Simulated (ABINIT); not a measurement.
# Ir: single-point calculation at one volume of an equation of state (part 1 of 4)

System: Ir (Fm-3m, 1 atom in the cell).
Method: Kohn-Sham DFT of a periodic cell, HSE06, SPMS NC PBE v1.0, no spin polarisation (ABINIT 10.8.3).

The structure derives from an entry of the Crystallography Open Database.

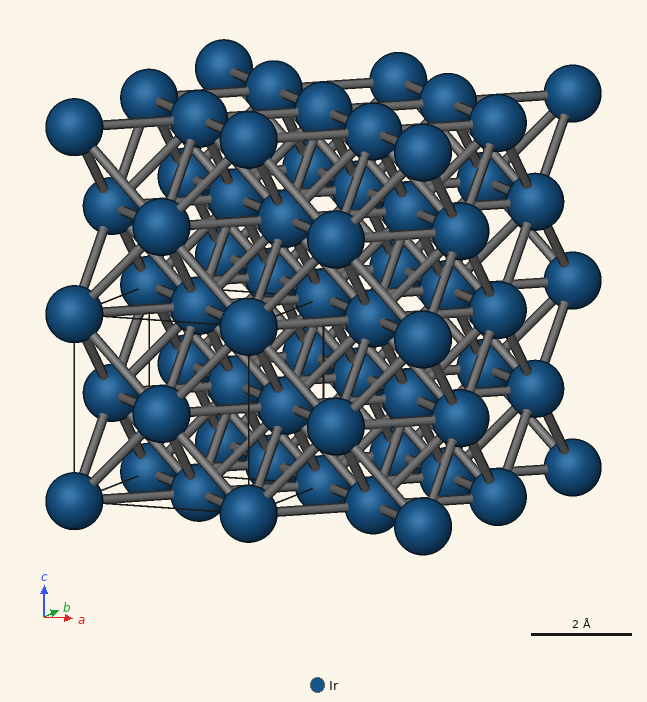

*The input geometry (ball-and-stick view of the cell 4 times as large as that of the calculation, set on its symmetry axes, repeated 2 × 2 × 2, seen slightly off an axis). An atom can appear more than once, as a periodic image.*

Near neighbours in the periodic cell (some may lie outside the picture): Ir has 12 Ir at 2.71 Å.

**Input**
```
ndtset 7
scalecart1 3*0.9795861087
scalecart2 3*0.9864848297
scalecart3 3*0.9932883884
scalecart4 3*1.0000000000
scalecart5 3*1.0066227096
scalecart6 3*1.0131594038
scalecart7 3*1.0196128224

pp_dirpath "./"
pseudos "77_Ir_17_2.5_2.6_pbe_n_v1.0.psp8"

acell 3*1.0
rprim
     0.0000000000     3.6199593643     3.6199593643
     3.6199593643     0.0000000000     3.6199593643
     3.6199593643     3.6199593643     0.0000000000
ntypat 1
znucl 77
natom 1
typat 1
xred
     0.0000000000     0.0000000000     0.0000000000

ecut 380.959407 eV

kptopt 1
ngkpt 6 6 6
nshiftk 1
shiftk 0.0 0.0 0.0

ixc -428
fockdownsampling 2 2 2

nband 13
occopt 3
tsmear 0.05 eV

nstep 60
toldfe 1.0e-7

iomode 3
prtwf 0
prtden 0
prteig 0
prtebands 0
```

Run on 4 threads of Arm Neoverse V2, 24 GiB of memory available, shared host.

Run as:
```bash
mpirun --bind-to none -np 4 abinit run.abi > log 2>&1
```

**Log**
```
.Version 10.8.3 of ABINIT
 DATASET    1 : space group Fm -3 m (#225); Bravais cF (face-center cubic)
================================================================================
 Values of the parameters that define the memory need for DATASET  1.
     intxc =       0    ionmov =       0      iscf =       7    lmnmax =       8
     lnmax =       8     mgfft =      18  mpssoang =       4    mqgrid =    3001
     natom =       1  nloc_mem =       1    nspden =       1   nspinor =       1
    nsppol =       1      nsym =      48    n1xccc =    2501    ntypat =       1
    occopt =       3   xclevel =       2
       mpw =         233          nfft =        5832          nkpt =          16
================================================================================
================================================================================

 DATASET    2 : space group Fm -3 m (#225); Bravais cF (face-center cubic)
================================================================================
 Values of the parameters that define the memory need for DATASET  2.
     intxc =       0    ionmov =       0      iscf =       7    lmnmax =       8
     lnmax =       8     mgfft =      18  mpssoang =       4    mqgrid =    3001
     natom =       1  nloc_mem =       1    nspden =       1   nspinor =       1
    nsppol =       1      nsym =      48    n1xccc =    2501    ntypat =       1
    occopt =       3   xclevel =       2
       mpw =         259          nfft =        5832          nkpt =          16
================================================================================
================================================================================

 DATASET    3 : space group Fm -3 m (#225); Bravais cF (face-center cubic)
================================================================================
 Values of the parameters that define the memory need for DATASET  3.
     intxc =       0    ionmov =       0      iscf =       7    lmnmax =       8
     lnmax =       8     mgfft =      18  mpssoang =       4    mqgrid =    3001
     natom =       1  nloc_mem =       1    nspden =       1   nspinor =       1
    nsppol =       1      nsym =      48    n1xccc =    2501    ntypat =       1
    occopt =       3   xclevel =       2
       mpw =         259          nfft =        5832          nkpt =          16
================================================================================
================================================================================

 DATASET    4 : space group Fm -3 m (#225); Bravais cF (face-center cubic)
================================================================================
 Values of the parameters that define the memory need for DATASET  4.
     intxc =       0    ionmov =       0      iscf =       7    lmnmax =       8
     lnmax =       8     mgfft =      18  mpssoang =       4    mqgrid =    3001
     natom =       1  nloc_mem =       1    nspden =       1   nspinor =       1
    nsppol =       1      nsym =      48    n1xccc =    2501    ntypat =       1
    occopt =       3   xclevel =       2
       mpw =         259          nfft =        5832          nkpt =          16
================================================================================
================================================================================

 DATASET    5 : space group Fm -3 m (#225); Bravais cF (face-center cubic)
================================================================================
 Values of the parameters that define the memory need for DATASET  5.
     intxc =       0    ionmov =       0      iscf =       7    lmnmax =       8
     lnmax =       8     mgfft =      18  mpssoang =       4    mqgrid =    3001
     natom =       1  nloc_mem =       1    nspden =       1   nspinor =       1
    nsppol =       1      nsym =      48    n1xccc =    2501    ntypat =       1
    occopt =       3   xclevel =       2
       mpw =         259          nfft =        5832          nkpt =          16
================================================================================
================================================================================

 DATASET    6 : space group Fm -3 m (#225); Bravais cF (face-center cubic)
================================================================================
 Values of the parameters that define the memory need for DATASET  6.
     intxc =       0    ionmov =       0      iscf =       7    lmnmax =       8
     lnmax =       8     mgfft =      18  mpssoang =       4    mqgrid =    3001
     natom =       1  nloc_mem =       1    nspden =       1   nspinor =       1
    nsppol =       1      nsym =      48    n1xccc =    2501    ntypat =       1
    occopt =       3   xclevel =       2
       mpw =         262          nfft =        5832          nkpt =          16
================================================================================
================================================================================

 DATASET    7 : space group Fm -3 m (#225); Bravais cF (face-center cubic)
================================================================================
 Values of the parameters that define the memory need for DATASET  7.
     intxc =       0    ionmov =       0      iscf =       7    lmnmax =       8
     lnmax =       8     mgfft =      18  mpssoang =       4    mqgrid =    3001
     natom =       1  nloc_mem =       1    nspden =       1   nspinor =       1
    nsppol =       1      nsym =      48    n1xccc =    2501    ntypat =       1
    occopt =       3   xclevel =       2
       mpw =         262          nfft =        5832          nkpt =          16
================================================================================
================================================================================

--------------------------------------------------------------------------------
------------- Echo of variables that govern the present computation ------------
--------------------------------------------------------------------------------
 -outvars: echo values of preprocessed input variables --------
            acell      1.0000000000E+00  1.0000000000E+00  1.0000000000E+00 Bohr
              amu      1.92220000E+02
             ecut      1.40000000E+01 Hartree
 fockdownsampling           2       2       2
              ixc        -428
           jdtset        1    2    3    4    5    6    7
         kptrlatt        6    0    0      0    6    0      0    0    6
          kptrlen1     3.00893331E+01
          kptrlen2     3.03012367E+01
          kptrlen3     3.05102174E+01
          kptrlen4     3.07163738E+01
          kptrlen5     3.09197994E+01
          kptrlen6     3.11205829E+01
          kptrlen7     3.13188086E+01
            natom           1
            nband          13
          nbandhf          13
           ndtset           7
            ngfft          18      18      18
             nkpt          16
           nkpthf          27
            nstep          60
             nsym          48
           ntypat           1
           occopt           3
        optforces           0
        optstress           0
           prtden           0
        prtebands           0
           prteig           0
            prtwf           0
            rprim1     0.0000000000E+00  3.5460619073E+00  3.5460619073E+00
                       3.5460619073E+00  0.0000000000E+00  3.5460619073E+00
                       3.5460619073E+00  3.5460619073E+00  0.0000000000E+00
            rprim2     0.0000000000E+00  3.5710349970E+00  3.5710349970E+00
                       3.5710349970E+00  0.0000000000E+00  3.5710349970E+00
                       3.5710349970E+00  3.5710349970E+00  0.0000000000E+00
            rprim3     0.0000000000E+00  3.5956636030E+00  3.5956636030E+00
                       3.5956636030E+00  0.0000000000E+00  3.5956636030E+00
                       3.5956636030E+00  3.5956636030E+00  0.0000000000E+00
            rprim4     0.0000000000E+00  3.6199593643E+00  3.6199593643E+00
                       3.6199593643E+00  0.0000000000E+00  3.6199593643E+00
                       3.6199593643E+00  3.6199593643E+00  0.0000000000E+00
            rprim5     0.0000000000E+00  3.6439333039E+00  3.6439333039E+00
                       3.6439333039E+00  0.0000000000E+00  3.6439333039E+00
                       3.6439333039E+00  3.6439333039E+00  0.0000000000E+00
            rprim6     0.0000000000E+00  3.6675958713E+00  3.6675958713E+00
                       3.6675958713E+00  0.0000000000E+00  3.6675958713E+00
                       3.6675958713E+00  3.6675958713E+00  0.0000000000E+00
            rprim7     0.0000000000E+00  3.6909569844E+00  3.6909569844E+00
                       3.6909569844E+00  0.0000000000E+00  3.6909569844E+00
                       3.6909569844E+00  3.6909569844E+00  0.0000000000E+00
          spgroup         225
           toldfe      1.00000000E-07 Hartree
           tsmear      1.83746611E-03 Hartree
            typat      1
          usefock           1
            znucl       77.00000

================================================================================

 chkinp: Checking input parameters for consistency, jdtset=   1.

 chkinp: Checking input parameters for consistency, jdtset=   2.

 chkinp: Checking input parameters for consistency, jdtset=   3.

 chkinp: Checking input parameters for consistency, jdtset=   4.

 chkinp: Checking input parameters for consistency, jdtset=   5.

 chkinp: Checking input parameters for consistency, jdtset=   6.

 chkinp: Checking input parameters for consistency, jdtset=   7.

================================================================================
== DATASET  1 ==================================================================

--- !DatasetInfo
iteration_state: {dtset: 1, }
dimensions: {natom: 1, nkpt: 16, mband: 13, nsppol: 1, nspinor: 1, nspden: 1, mpw: 233, }
cutoff_energies: {ecut:  14.0, pawecutdg:  -1.0, }
electrons: {nelect:   1.70000000E+01, charge:   0.00000000E+00, occopt:   3.00000000E+00, tsmear:   1.83746611E-03, }
meta: {optdriver: 0, ionmov: 0, optcell: 0, iscf: 7, paral_kgb: 0, }
...

 Real(R)+Recip(G) space primitive vectors, cartesian coordinates (Bohr,Bohr^-1):
 R(1)=  0.0000000  3.5460619  3.5460619  G(1)= -0.1410015  0.1410015  0.1410015
 R(2)=  3.5460619  0.0000000  3.5460619  G(2)=  0.1410015 -0.1410015  0.1410015
 R(3)=  3.5460619  3.5460619  0.0000000  G(3)=  0.1410015  0.1410015 -0.1410015
 Unit cell volume ucvol=  8.9180301E+01 bohr^3
 Angles (23,13,12)=  6.00000000E+01  6.00000000E+01  6.00000000E+01 degrees

 getcut: wavevector=  0.0000  0.0000  0.0000  ngfft=  18  18  18
         ecut(hartree)=     14.000   => boxcut(ratio)=   2.13756

--- Pseudopotential description ------------------------------------------------
- pspini: atom type   1  psp file is ./77_Ir_17_2.5_2.6_pbe_n_v1.0.psp8
    8   11    3    4       500   0.00000      pspcod,pspxc,lmax,lloc,mmax,r2well
    4.99000000000000    5.00000000000000    0.00000000000000   rchrg,fchrg,qchrg
     nproj     2     2     2     2
     extension_switch     1

   1.16591555E+03                                ecore*ucvol(ha*bohr**3)
--------------------------------------------------------------------------------

================================================================================

--- !BeginCycle
iteration_state: {dtset: 1, }
solver: {iscf: 7, nstep: 60, nline: 4, wfoptalg: 0, }
tolerances: {toldfe: 1.00E-07, }
...

     iter   Etot(hartree)      deltaE(h)  residm     vres2
 ETOT  1  -111.14170063498    -1.111E+02 5.216E-02 7.934E+01
 ETOT  2  -112.45074126255    -1.309E+00 2.078E-04 8.779E+01
 ETOT  3  -112.51092928245    -6.019E-02 7.115E-04 1.921E+01
 ETOT  4  -112.52436339842    -1.343E-02 2.475E-04 4.443E+00
 ETOT  5  -112.52872522974    -4.362E-03 7.221E-05 1.016E+00
 ETOT  6  -112.52983526547    -1.110E-03 5.007E-05 2.618E-03
 ETOT  7  -112.52994475499    -1.095E-04 1.595E-06 3.180E-03
 ETOT  8  -112.52991312886     3.163E-05 1.742E-07 1.910E-03
 ETOT  9  -112.52988607912     2.705E-05 1.504E-07 1.695E-04
 ETOT 10  -112.52986601240     2.007E-05 7.055E-08 1.037E-04
 ETOT 11  -112.52985260307     1.341E-05 3.128E-08 8.512E-06
 ETOT 12  -112.52984681351     5.790E-06 1.476E-08 1.225E-05
 ETOT 13  -112.52984192304     4.890E-06 7.266E-09 1.606E-05
 ETOT 14  -112.52983875051     3.173E-06 4.429E-09 3.355E-07
 ETOT 15  -112.52983623275     2.518E-06 2.160E-09 1.314E-07
 ETOT 16  -112.52983481065     1.422E-06 1.147E-09 1.258E-07
 ETOT 17  -112.52983379693     1.014E-06 6.023E-10 2.442E-07
 ETOT 18  -112.52983315544     6.415E-07 3.232E-10 2.784E-07
 ETOT 19  -112.52983272527     4.302E-07 1.824E-10 1.117E-08
 ETOT 20  -112.52983250360     2.217E-07 9.547E-11 3.747E-09
 ETOT 21  -112.52983232645     1.772E-07 5.021E-11 4.978E-09
 ETOT 22  -112.52983220474     1.217E-07 2.696E-11 3.074E-09
 ETOT 23  -112.52983212703     7.771E-08 1.471E-11 6.077E-11
 ETOT 24  -112.52983208053     4.650E-08 7.859E-12 2.451E-10

 At SCF step   24, etot is converged :
  for the second time, diff in etot=  4.650E-08 < toldfe=  1.000E-07

--- !ResultsGS
iteration_state: {dtset: 1, }
comment   : Summary of ground state results
lattice_vectors:
- [  0.0000000,   3.5460619,   3.5460619, ]
- [  3.5460619,   0.0000000,   3.5460619, ]
- [  3.5460619,   3.5460619,   0.0000000, ]
lattice_lengths: [   5.01489,    5.01489,    5.01489, ]
lattice_angles: [ 60.000,  60.000,  60.000, ] # degrees, (23, 13, 12)
lattice_volume:   8.9180301E+01
convergence: {deltae:  4.650E-08, res2:  2.451E-10, residm:  7.859E-12, diffor:  0.000E+00, }
etotal    :  -1.12529832E+02
entropy   :   0.00000000E+00
fermie    :   2.65275184E-01
cartesian_stress_tensor: null
pressure_GPa: null
xred      :
- [  0.0000E+00,   0.0000E+00,   0.0000E+00, Ir]
cartesian_forces: null
force_length_stats: {min: null, max: null, mean: null, }
...

 Integrated electronic density in atomic spheres:
 ------------------------------------------------
 Atom  Sphere_radius  Integrated_density
    1        2.00000         13.31069711
================================================================================

 ----iterations are completed or convergence reached----

 Mean square residual over all n,k,spin=   45.995E-15; max=  78.590E-13
 reduced coordinates (array xred) for    1 atoms
       0.000000000000      0.000000000000      0.000000000000

 cartesian coordinates (angstrom) at end:
    1      0.00000000000000     0.00000000000000     0.00000000000000
 length scales=  1.000000000000  1.000000000000  1.000000000000 bohr
              =  0.529177210544  0.529177210544  0.529177210544 angstroms
 Fermi (or HOMO) energy (hartree) =   0.26528   Average Vxc (hartree)=  -0.46457
 Eigenvalues (hartree) for nkpt=  16  k points:
 kpt#   1, nband= 13, wtk=  0.00463, kpt=  0.0000  0.0000  0.0000 (reduced coord)
  -3.32719   -1.65238   -1.65238   -1.65238   -0.21800    0.09385    0.09385    0.09385
   0.21728    0.21728    0.80140    1.02941    1.02941
      occupation numbers for kpt#   1
   2.00000    2.00000    2.00000    2.00000    2.00000    2.00000    2.00000    2.00000
   2.00000    2.00000    0.00000    0.00000    0.00000
 prteigrs : prtvol=0 or 1, do not print more k-points.

--- !EnergyTerms
iteration_state     : {dtset: 1, }
comment             : Components of total free energy in Hartree
kinetic             :  3.04922893707065E+01
hartree             :  1.27214697184493E+01
xc                  : -1.80634332509902E+01
Ewald energy        : -9.34152571251763E+01
psp_core            :  1.30736892947361E+01
local_psp           : -3.03113667254671E+01
non_local_psp+x     : -2.70269595454833E+01
internal            : -1.12529568263225E+02
'-kT*entropy'       : -2.63817303855246E-04
total_energy        : -1.12529832080529E+02
...
```

The HSE06 equation of state behind this took 6.7 min on 4 MPI ranks of Arm Neoverse V2. The machine was shared with other jobs.
